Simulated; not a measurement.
**One crystal, many levels of theory: FeS2 (Marcasite)**

Wanted: a ladder of band gaps for FeS2 (Marcasite), cheapest first.

Calculated with an electronic-structure code; density functionals, hybrids and G0W0, plane waves, PAW.

The database entry behind the starting cell differs from later determinations by our own check (an axis about 0.6 % short against later determinations), so it need not match the best structure at ambient conditions.

In doubt: one-shot GW on d or f shells is unsure (step 7), so the values of those runs are not to be relied on.

## 1. The structure

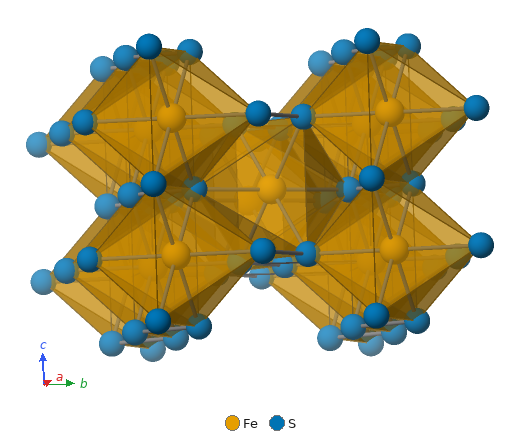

Start, viewed slightly off an axis; iron orange, sulfur blue. 2×1×1 cells are drawn. Some periodic images of atoms are drawn too.

Coordinates:

```cif
data_structure
_symmetry_space_group_name_H-M 'P 1'
_symmetry_Int_Tables_number 1
_cell_length_a 4.4400
_cell_length_b 5.3900
_cell_length_c 3.3700
_cell_angle_alpha 90.000
_cell_angle_beta 90.000
_cell_angle_gamma 90.000
_cell_volume 80.65
loop_
_atom_site_label
_atom_site_type_symbol
_atom_site_fract_x
_atom_site_fract_y
_atom_site_fract_z
_atom_site_occupancy
Fe1 Fe 0.00000 0.00000 0.00000 1
Fe2 Fe 0.50000 0.50000 0.50000 1
S3 S 0.20300 0.37500 0.00000 1
S4 S 0.29700 0.87500 0.50000 1
S5 S 0.79700 0.62500 0.00000 1
S6 S 0.70300 0.12500 0.50000 1
```

The cell and positions come from the Crystallography Open Database and are kept as given unless a step says otherwise. The default PAW set here is soft_2. Its files were made with PBE.

## 2. LDA on the 6×4×8 mesh

This step: DFT, LDA, plane waves, PAW.

Input file input.yaml:

```yaml
crystal:
  lattice:
    - [4.44, 0.0, 0.0]
    - [0.0, 5.39, 0.0]
    - [0.0, 0.0, 3.37]
  atoms:
    - { symbol: Fe, position: [0.0, 0.0, 0.0] }
    - { symbol: Fe, position: [0.5, 0.5, 0.5] }
    - { symbol: S, position: [0.203, 0.375, 0.0] }
    - { symbol: S, position: [0.297, 0.875, 0.5] }
    - { symbol: S, position: [0.797, 0.625, 0.0] }
    - { symbol: S, position: [0.703, 0.125, 0.5] }
kpoints:
  mp_grid: { grid: [6, 4, 8] }
  band_path:
    path:
      - [0.0, 0.0, 0.0]
      - [0.5, 0.0, 0.0]
      - [0.5, 0.5, 0.0]
      - [0.0, 0.5, 0.0]
      - [0.0, 0.0, 0.5]
      - [0.5, 0.0, 0.5]
      - [0.5, 0.5, 0.5]
      - [0.0, 0.5, 0.5]
      - [0.4, 0.0, 0.0]
      - [0.0, 0.5, 0.35]
    npoints: 1
hamiltonian:
  xc: lda
scf:
  occupations: { method: fixed }
  n_extra_bands: 6
output:
  eigenvalues: true
```

Launch:

```
$ dft run input.yaml --threads 3 --pin off --max-ram 92160MiB --backend cuda --events-out ev --progress --plain --runs-dir out --devices 1 --max-vram 13GiB  # rebuilt from the run's record
```

Numbers of over 12 decimals in the logs are rounded to 6 here.

The log of the run:

```text
scf.n_extra_bands = 6 over 28 filled bands (N_el = 56.0): the run solves 34 bands
GPUs: using 1 of 1 available (devices: 1).
Engine: dft, x86_64-unknown-linux-gnu
Pseudopotentials: kind: paw
Pseudopotential: Fe, paw, valence charge 16, recommended cutoff 420 eV (normal), Fe.paw
Pseudopotential: S, paw, valence charge 6, recommended cutoff 420 eV (normal), S.paw
Functional definition: SPW92
  exchange = slater_x
  correlation = pw_c
device memory: the entry about to start is reckoned to put 2.6 GiB on a device that reports 49.8 GiB free (of which the cap on the GPU budget leaves the run 13.0 GiB)
GPU FFT provider: cuFFT
GPU libraries: cuBLAS 13.8.2, cuFFT 12.4.0, cuSOLVER 12.3.4
Crystal: 6 atoms, lattice volume = 80.649 Å³
Basis set: ecut = 420 eV, 1587 PW (Γ)
Bands: 34, of which v1, the nominal top of the filled ones, is band 28 counted from 1 (27 counted from 0)
Symmetry: 8 space group operations
Space group: Pnnm (ITA 58), of the structure as read, at distance tolerance 4.3e-5 Å
k-points: 60 of 192
Non-local potential: Fe, projectors of the file, l = 0: 3, l = 1: 2, l = 2: 3, l = 3: 1
Non-local potential: S, projectors of the file, l = 0: 2, l = 1: 2, l = 2: 2
PAW form: soft (Blöchl's): semilocal exchange-correlation on the pseudo side does not see the compensation charge
PAW frozen core: Fe, regenerated for the run's functional, and the local potential with it (the file was generated under x = pbe(κ = 0.804, μ = 0.219515), c = pbe(β = 0.066725))
PAW frozen core: S, regenerated for the run's functional, and the local potential with it (the file was generated under x = pbe(κ = 0.804, μ = 0.219515), c = pbe(β = 0.066725))
PAW one-centre angular grid: Fe, 590 points (default); XC on 64 Gauss nodes
PAW one-centre angular grid: S, 110 points (default); XC on 64 Gauss nodes
Initial density: superposition of atomic densities (neutral atoms: chi_scale 0, normalization atom), corrected by the library's trained network
Initial wavefunctions: pseudopotential atomic-orbital guess
GPU buffer pool allocated for 28800 grid points (all kernels)
GPU transforms: local potential and band sums: pruned to the plane-wave sphere, on 30×40×24
Functional: x = slater, c = lda
SCF iter   1: F=—  HF=-12322.699426 eV  |F-HF|=—  |Δ(HF+E_count)|=         —  Δρ=1.07e-2  dr2=5.14e-2  ethr=1.77e-3  ⟨swp⟩=4.7  Hψ=7168  notcnv=0  defer=218
preconditioner: auto → Resta (q_TF=auto, 2.567 Å⁻¹)  ε∞=13.4  [insulator: Δε(μ)=0.763 eV  Ē_g=7.430 eV  n_scr=20 (ndim 8)  ℏωp=26.2 eV  f_vac=0.000  ε∞_Penn≈13.4]
SCF iter   2: F=—  HF=-12322.689978 eV  |F-HF|=—  |Δ(HF+E_count)|=   9.45e-3  Δρ=9.17e-3  dr2=3.06e-2  ethr=9.17e-5  ⟨swp⟩=2.1  Hψ=2815  notcnv=0  defer=239
SCF iter   3: F=—  HF=-12322.695612 eV  |F-HF|=—  |Δ(HF+E_count)|=   5.63e-3  Δρ=1.11e-2  dr2=1.03e-1  ethr=5.47e-5  ⟨swp⟩=2.8  Hψ=3729  notcnv=0  defer=230  recentre
SCF iter   4: F=—  HF=-12322.685285 eV  |F-HF|=—  |Δ(HF+E_count)|=   1.03e-2  Δρ=2.89e-3  dr2=2.47e-3  ethr=5.47e-5  ⟨swp⟩=2.2  Hψ=2843  notcnv=0  defer=226
SCF iter   5: F=—  HF=-12322.684376 eV  |F-HF|=—  |Δ(HF+E_count)|=   9.10e-4  Δρ=4.13e-4  dr2=1.03e-4  ethr=4.40e-6  ⟨swp⟩=3.0  Hψ=4062  notcnv=0  defer=236
SCF iter   6: F=—  HF=-12322.684509 eV  |F-HF|=—  |Δ(HF+E_count)|=   1.34e-4  Δρ=1.60e-4  dr2=1.60e-5  ethr=1.84e-7  ⟨swp⟩=2.0  Hψ=2552  notcnv=0  defer=121
SCF iter   7: F=—  HF=-12322.684640 eV  |F-HF|=—  |Δ(HF+E_count)|=   1.31e-4  Δρ=9.22e-5  dr2=5.65e-6  ethr=2.86e-8  ⟨swp⟩=1.0  Hψ=1920  notcnv=0  defer=120
SCF iter   8: F=—  HF=-12322.684639 eV  |F-HF|=—  |Δ(HF+E_count)|=   5.75e-7  Δρ=1.39e-5  dr2=1.74e-7  ethr=1.01e-8  ⟨swp⟩=2.0  Hψ=2484  notcnv=0  defer=120
SCF iter   9: F=-12322.684639 eV  HF=-12322.684639 eV  |F-HF|=3.44e-8  |Δ(HF+E_count)|=   9.10e-9  Δρ=6.55e-6  dr2=3.58e-8  ethr=1.79e-10  ⟨swp⟩=8.1  Hψ=6830  notcnv=0
SCF 1 converged in 9 iterations: F = -12322.684639 eV  dr2 = 3.58e-8
[...]
device memory: the entry about to start is reckoned to put 1.2 GiB on a device that reports 48.6 GiB free (of which the cap on the GPU budget leaves the run 13.0 GiB)
NSCF: frozen V_eff on 10 k-points
SCF converged after 9 iterations
Free energy (F): -12322.684639 eV
Harris-Foulkes:  -12322.684639 eV  (|F-HF|=3.44e-8)
Internal energy: -12322.684639 eV  (E = F + TS)
E sigma→0 (E₀):  -12322.684639 eV
Fermi energy:    12.451229 eV
--- Per-component energies (eV) ---
  E_band       = -489.406009
  E_kinetic    = 1149.037818
  E_local      = -6161.239664  (includes V_loc(G=0)·N_el)
  E_nonlocal   = 552.699110
  E_hartree    = 2622.650501
  E_xc         = -626.414910
  E_vxc        = -663.624768  (∫ρ·V_xc dr)
  E_paw        = -4881.692031  (= ΣΔE_a)
  E_vpaw       = -611.599285  (= ΣTr[D̂ρ^β])
  E_aug_tail   = 0.001587  (compensation charges beyond the density's cutoff)
  E_ewald      = -4979.142911
  E_core_change = 1.415861  (= ΣΔE_core)
  E_smearing   = -0.000000  (= −TS)
  E_closure    = -0.000000  (closes the sum)
  Σ components = -12322.684639   (vs F -12322.684639, Δ=0.00e0)
--- Band table (eV; the first three rows and the last of 60) ---
  k-point 0: bands = [... 24 lower, 11.4363, 11.6194, 11.6523, 11.8929, 13.5837, 13.8206, 15.1071, 15.4911, ... 2 higher]
  k-point 1: bands = [... 24 lower, 11.5081, 11.5530, 12.0756, 12.1107, 13.7956, 13.8702, 14.9036, 15.2650, ... 2 higher]
  k-point 2: bands = [... 24 lower, 11.4170, 11.4468, 12.2803, 12.4136, 13.9754, 14.0323, 14.0359, 14.8645, ... 2 higher]
  k-point 59: bands = [... 24 lower, 11.7933, 11.7933, 12.1058, 12.1058, 13.9912, 13.9912, 14.4940, 14.4940, ... 2 higher]
```

Wall time 6.1 s (1 × NVIDIA H100 80GB HBM3 (shared by 6 runs) with 3 threads of AMD EPYC 7R13 (Zen 3), shared host); peak memory 0.95 GiB.

The column dr2 measures how far the density is from self-consistency, as an energy; F and HF (Harris–Foulkes) agree once it is small.

Numbers from this step:

```
gap                  : 0.6890 eV
valence top at       : k = (0.400, 0.000, 0.000)
conduction bottom at : T
least direct gap     : 1.060 eV
```

The gap is indirect, with the least direct gap 0.37 eV higher.

## 3. PBE on the 6×4×8 mesh

This step: DFT, PBE, plane waves, PAW.

Input file input.yaml:

```yaml
crystal:
  lattice:
    - [4.44, 0.0, 0.0]
    - [0.0, 5.39, 0.0]
    - [0.0, 0.0, 3.37]
  atoms:
    - { symbol: Fe, position: [0.0, 0.0, 0.0] }
    - { symbol: Fe, position: [0.5, 0.5, 0.5] }
    - { symbol: S, position: [0.203, 0.375, 0.0] }
    - { symbol: S, position: [0.297, 0.875, 0.5] }
    - { symbol: S, position: [0.797, 0.625, 0.0] }
    - { symbol: S, position: [0.703, 0.125, 0.5] }
kpoints:
  mp_grid: { grid: [6, 4, 8] }
  band_path:
    path:
      - [[0.0, 0.0, 0.0], [0.5, 0.0, 0.0], [0.5, 0.5, 0.0], [0.0, 0.5, 0.0], [0.0, 0.0, 0.0], [0.0, 0.0, 0.5], [0.5, 0.0, 0.5], [0.5, 0.5, 0.5], [0.0, 0.5, 0.5], [0.0, 0.0, 0.5]]
      - [[0.5, 0.0, 0.0], [0.5, 0.0, 0.5]]
      - [[0.0, 0.5, 0.0], [0.0, 0.5, 0.5]]
      - [[0.5, 0.5, 0.0], [0.5, 0.5, 0.5]]
    npoints: 10
hamiltonian:
  xc: pbe
scf:
  occupations: { method: fermi_dirac, width: 0.02 }
  n_extra_bands: 6
output:
  eigenvalues: true
  write_density: true
  write_potential: true
  elf: true
  volumetric_format: npy
```

The log of the run:

```text
[...]
GPUs: using 1 of 1 available (devices: 1).
[...]
GPU FFT provider: cuFFT
GPU libraries: cuBLAS 13.8.2, cuFFT 12.4.0, cuSOLVER 12.3.4
Crystal: 6 atoms, lattice volume = 80.649 Å³
Basis set: ecut = 420 eV, 1587 PW (Γ)
Bands: 34, of which v1, the nominal top of the filled ones, is band 28 counted from 1 (27 counted from 0)
Symmetry: 8 space group operations
[...]
k-points: 60 of 192
[...]
GPU buffer pool allocated for 28800 grid points (all kernels)
[...]
SCF iter   1: F=—  HF=-12572.409220 eV  |F-HF|=—  |Δ(HF+E_count)|=         —  Δρ=6.43e-3  dr2=1.04e-2  ethr=1.77e-3  ⟨swp⟩=7.0  Hψ=8846  notcnv=0
[...]
SCF iter   6: F=-12572.405750 eV  HF=-12572.405750 eV  |F-HF|=1.27e-8  |Δ(HF+E_count)|=   3.19e-7  Δρ=1.05e-5  dr2=6.92e-8  ethr=1.79e-10  ⟨swp⟩=3.8  Hψ=6521  notcnv=0
SCF 1 converged in 6 iterations: F = -12572.405750 eV  dr2 = 6.92e-8
[...]
NSCF: frozen V_eff on 124 k-points
SCF converged after 6 iterations
Free energy (F): -12572.405750 eV
[...]
Internal energy: -12572.405750 eV  (E = F + TS)
E sigma→0 (E₀):  -12572.405750 eV
Fermi energy:    13.145455 eV
[...]
--- Band table (eV; the first three rows and the last of 60) ---
  k-point 0: bands = [... 24 lower, 11.7070, 11.8910, 11.9300, 12.1987, 13.8620, 14.1346, 15.3848, 15.7991, ... 2 higher]
  k-point 1: bands = [... 24 lower, 11.7885, 11.8222, 12.3535, 12.3536, 14.0701, 14.1884, 15.1950, 15.5840, ... 2 higher]
  k-point 2: bands = [... 24 lower, 11.6885, 11.7331, 12.5252, 12.6443, 14.2958, 14.3131, 14.3639, 15.1976, ... 2 higher]
  k-point 59: bands = [... 24 lower, 12.0623, 12.0623, 12.3411, 12.3411, 14.2805, 14.2805, 14.8171, 14.8171, ... 2 higher]
```

Run time: 9.8 s. Hardware: 1 × NVIDIA H100 80GB HBM3 (shared by 6 runs) with 3 threads; peak memory 0.98 GiB; 12 s of CPU time.

This step gave:

```
filled bands         : 28
gap                  : 0.8223 eV
valence top at       : k = (0.400, 0.000, 0.000)
conduction bottom at : T
least direct gap     : 1.194 eV
```

The gap stands +0.13 eV against LDA.

## 4. HSE06 on the 4×4×4 mesh

HSE06 mixes in a quarter of exact exchange at short range. Exchange couples all pairs of k points, which makes a full band path dear, so levels are read on the mesh and at chosen points.

This step: DFT, HSE06, plane waves, PAW.

input.yaml, the sections that differ from step 3:

```yaml
kpoints:
  mp_grid: { grid: [4, 4, 4] }
  band_path:
    path:
      - [0.0, 0.0, 0.0]
      - [0.5, 0.0, 0.0]
      - [0.5, 0.5, 0.0]
      - [0.0, 0.5, 0.0]
      - [0.0, 0.0, 0.5]
      - [0.5, 0.0, 0.5]
      - [0.5, 0.5, 0.5]
      - [0.0, 0.5, 0.5]
      - [0.4, 0.0, 0.0]
      - [0.0, 0.5, 0.35]
    npoints: 1
hamiltonian:
  xc: hse06
scf:
  occupations: { method: fixed }
  n_extra_bands: 6
# crystal, output: as in step 3
```

The log of the run:

```text
[...]
GPUs: using 1 of 1 available (devices: 1).
[...]
davidson cushion auto → on  (no smearing: the cushion is to keep the highest requested band from converging to the state above it; pin scf.eigensolver.cushion to override)
[...]
GPU FFT provider: cuFFT
GPU libraries: cuBLAS 13.8.2, cuFFT 12.4.0, cuSOLVER 12.3.4
Crystal: 6 atoms, lattice volume = 80.649 Å³
Basis set: ecut = 420 eV, 1587 PW (Γ)
[...]
Fermi energy:    11.729980 eV
[...]
--- Band table (eV; the first three rows and the last of 27) ---
  k-point 0: bands = [... 24 lower, 10.5853, 10.6037, 10.6089, 11.3673, 14.1525, 14.9576, 15.8675, 16.7188, ... 2 higher]
  k-point 1: bands = [... 24 lower, 10.3058, 10.4734, 11.2318, 11.2601, 14.3901, 14.9368, 15.2124, 16.3005, ... 2 higher]
  k-point 2: bands = [... 24 lower, 10.4969, 10.4969, 10.6563, 10.6563, 14.7421, 14.7421, 15.3626, 15.3626, ... 2 higher]
  k-point 26: bands = [... 24 lower, 10.6681, 10.6681, 10.8165, 10.8165, 14.5690, 14.5690, 15.8628, 15.8628, ... 2 higher]
[key lines of the parts left out:]
Free energy (F): -12570.582581 eV
```

Elapsed: 40 s, on 1 × NVIDIA H100 80GB HBM3 (shared by 6 runs) with 3 threads; peak memory 1.4 GiB; 52 s of CPU time.

This step gave:

| Item | Value |
| --- | --- |
| gap | 2.119 eV |
| valence top at | k = (0.400, 0.000, 0.000) |
| conduction bottom at | k = (0.000, 0.250, 0.000) |
| least direct gap | 2.785 eV |

The gap stands +1.43 eV against LDA, and the conduction bottom moves to (0.000, 0.250, 0.000).

## 5. PBE0 on the 4×4×4 mesh

PBE0 differs from HSE06 by long-range exchange, so the pair shows what that tail is worth.

This step: DFT, PBE0, plane waves, PAW.

Edit input.yaml of step 4 so:

```diff
@@ -28,3 +28,3 @@
 hamiltonian:
-  xc: hse06
+  xc: pbe0
 scf:
```

The log of the run:

```text
[...]
GPUs: using 1 of 1 available (devices: 1).
[...]
GPU FFT provider: cuFFT
GPU libraries: cuBLAS 13.8.2, cuFFT 12.4.0, cuSOLVER 12.3.4
Crystal: 6 atoms, lattice volume = 80.649 Å³
Basis set: ecut = 420 eV, 1587 PW (Γ)
Bands: 34, of which v1, the nominal top of the filled ones, is band 28 counted from 1 (27 counted from 0)
Symmetry: 8 space group operations
[...]
k-points: 27 of 64
[...]
Fermi energy:    11.361400 eV
[...]
--- Band table (eV; the first three rows and the last of 27) ---
  k-point 0: bands = [... 24 lower, 10.1856, 10.1969, 10.2314, 10.9903, 14.5003, 15.3485, 16.2369, 17.1129, ... 2 higher]
  k-point 1: bands = [... 24 lower, 9.9148, 10.0701, 10.8438, 10.8716, 14.7463, 15.3044, 15.6018, 16.6910, ... 2 higher]
  k-point 2: bands = [... 24 lower, 10.0983, 10.0983, 10.2455, 10.2455, 15.1133, 15.1133, 15.7474, 15.7474, ... 2 higher]
  k-point 26: bands = [... 24 lower, 10.2587, 10.2587, 10.4286, 10.4286, 14.9258, 14.9258, 16.2539, 16.2539, ... 2 higher]
[key lines of the parts left out:]
Free energy (F): -12571.732749 eV
```

Wall time 23 s (1 × NVIDIA H100 80GB HBM3 (shared by 6 runs) with 3 threads); peak memory 1.4 GiB.

This step gave:

```yaml
gap: 2.820 eV
valence_top_at: k = (0.400, 0.000, 0.000)
conduction_bottom_at: k = (0.000, 0.250, 0.000)
least_direct_gap: 3.510 eV
```

The gap stands +2.13 eV against LDA, and the conduction bottom moves to (0.000, 0.250, 0.000).

## 6. DDH-PBE0 on the 4×4×4 mesh

Here the share of exact exchange is set once to one over ε∞ of the semilocal ground state, the screening that GW applies at long range.

This step: DFT, dielectric-dependent PBE0 (fraction 1/eps_inf of PBE), plane waves, PAW.

Edit input.yaml of step 5 so:

```diff
@@ -12,2 +12,3 @@
     - { symbol: S, position: [0.703, 0.125, 0.5] }
+  host: atoms
 kpoints:
@@ -28,3 +29,6 @@
 hamiltonian:
-  xc: pbe0
+  xc:
+    exchange: pbe
+    correlation: pbe
+    exx: { coeff: inverse_dielectric }
 scf:
@@ -34,5 +38 @@
   eigenvalues: true
-  write_density: true
-  write_potential: true
-  elf: true
-  volumetric_format: npy
```

The log of the run:

```text
[...]
the fraction of exact exchange is that of a crystal of Fe2S4
GPUs: using 1 of 1 available (devices: 1).
[...]
a weight of exact exchange comes from the crystal, and the text's number only plans the run
Solving k-mesh 4×2×4 for the fraction of exact exchange
[...]
Fermi energy:    12.384363 eV
[...]
--- Band table (eV; the first three rows and the last of 27) ---
  k-point 0: bands = [... 24 lower, 11.4014, 11.5939, 11.6324, 12.0103, 13.9655, 14.3037, 15.5318, 16.0269, ... 2 higher]
  k-point 1: bands = [... 24 lower, 11.3841, 11.4506, 12.2297, 12.3223, 14.3945, 14.4878, 14.5369, 15.4506, ... 2 higher]
  k-point 2: bands = [... 24 lower, 11.4837, 11.4837, 11.9289, 11.9289, 14.4353, 14.4353, 14.6078, 14.6078, ... 2 higher]
  k-point 26: bands = [... 24 lower, 11.7878, 11.7878, 11.9640, 11.9640, 14.3926, 14.3926, 15.0411, 15.0411, ... 2 higher]
[key lines of the parts left out:]
Free energy (F): -12572.100044 eV
```

Run time: 49 s. Hardware: 1 × NVIDIA H100 80GB HBM3 (shared by 6 runs) with 3 threads; peak memory 1.9 GiB.

Numbers from this step:

```
gap                     : 1.266 eV
valence top at          : k = (0.400, 0.000, 0.000)
conduction bottom at    : T
least direct gap        : 1.699 eV
exact-exchange fraction : 0.04976
```

The gap stands +0.58 eV against LDA; the share of exchange is 0.050, one over an ε∞ of 20.1.

## 7. G0W0@PBE, 4×4×6 mesh, 638 empty bands, screening to 230 eV

Now the one-shot GW correction: screening in the RPA, then the self-energy of the levels asked for.

This step: G0W0 on PBE, plane waves, PAW.

Input file input.yaml:

```yaml
crystal:
  lattice:
    - [4.44, 0.0, 0.0]
    - [0.0, 5.39, 0.0]
    - [0.0, 0.0, 3.37]
  atoms:
    - { symbol: Fe, position: [0.0, 0.0, 0.0] }
    - { symbol: Fe, position: [0.5, 0.5, 0.5] }
    - { symbol: S, position: [0.203, 0.375, 0.0] }
    - { symbol: S, position: [0.297, 0.875, 0.5] }
    - { symbol: S, position: [0.797, 0.625, 0.0] }
    - { symbol: S, position: [0.703, 0.125, 0.5] }
kpoints:
  mp_grid: { grid: [4, 4, 6] }
hamiltonian:
  xc: pbe
scf:
  occupations: { method: fixed }
gw:
  n_empty_bands: 638
  ecut_chi: 230.0
  qp_bands: [v2, c2]
  qp_kpoints: band_edges
  screening: { model: contour_deformation }
```

The log of the run:

```text
GPUs: using 1 of 1 available (devices: 1).
[...]
GPU FFT provider: cuFFT
GPU libraries: cuBLAS 13.8.2, cuFFT 12.4.0, cuSOLVER 12.3.4
Crystal: 6 atoms, lattice volume = 80.649 Å³
Basis set: ecut = 420 eV, 1587 PW (Γ)
Bands: 34, of which v1, the nominal top of the filled ones, is band 28 counted from 1 (27 counted from 0)
Symmetry: 8 space group operations
[...]
k-points: 36 of 96
[...]
1    30     14.2248   -24.5810    -4.3818   -29.6184  0.6650    14.8937    14.8805  root
[...]
35    27     12.3421   -36.1693     6.5625   -30.1644  0.6271    12.8885    12.8996  root
    35    28     12.3421   -36.1693     6.5625   -30.1644  0.6271    12.8885    12.8996  root
    35    29     14.2805   -15.4721    -3.7685   -19.4299  0.7245    14.4704    14.4698  root
    35    30     14.2805   -15.4721    -3.7685   -19.4299  0.7245    14.4704    14.4698  root
[key lines of the parts left out:]
SCF converged after 8 iterations
Free energy (F): -12572.406129 eV
Fermi energy:    12.659727 eV
```

Run time: 3.3 min. Hardware: 1 × NVIDIA H100 80GB HBM3 (shared by 6 runs) with 3 threads; peak memory 4.2 GiB.

Numbers from this step:

| Item | Value |
| --- | --- |
| bands summed | 666 |
| RPA ε∞ on this mesh (eigenvalues) | 18.00, 19.92, 20.76 |
| plane waves in the screening matrix | 631 |
| G0W0 gap on the mesh | 0.7082 eV |
| k of the valence top | 0, 0, 0.3333 |
| k of the conduction bottom | 0, 0, 0 |
| starting gap on the mesh | 0.9165 eV |
| least direct G0W0 gap on the computed points | 1.056 eV |

The gap on the mesh goes from 0.92 eV to 0.71 eV, a correction of −0.21 eV, though a band edge has moved to another state.

(Continued in part 2 of 2.)

[Paths, hosts, dates, memory and timing lines, banners, echoed tables and standing remarks are left out of the program output.]

[Logs are printed without paths, hosts, clocks, repeated set-up lines and the standing remarks that a program may print on its own settings, such as how far it seeks lower states.]

[Runs of the session that timed out or met a known fault of the program may be left out.]

[Cells called generated may have been cut or substituted from an entry of the Crystallography Open Database or the Materials Project.]

[Hosts, paths, dates, database ids (printed as entryN), source tags and the programs' standing remarks are cut or masked in the printed files.]
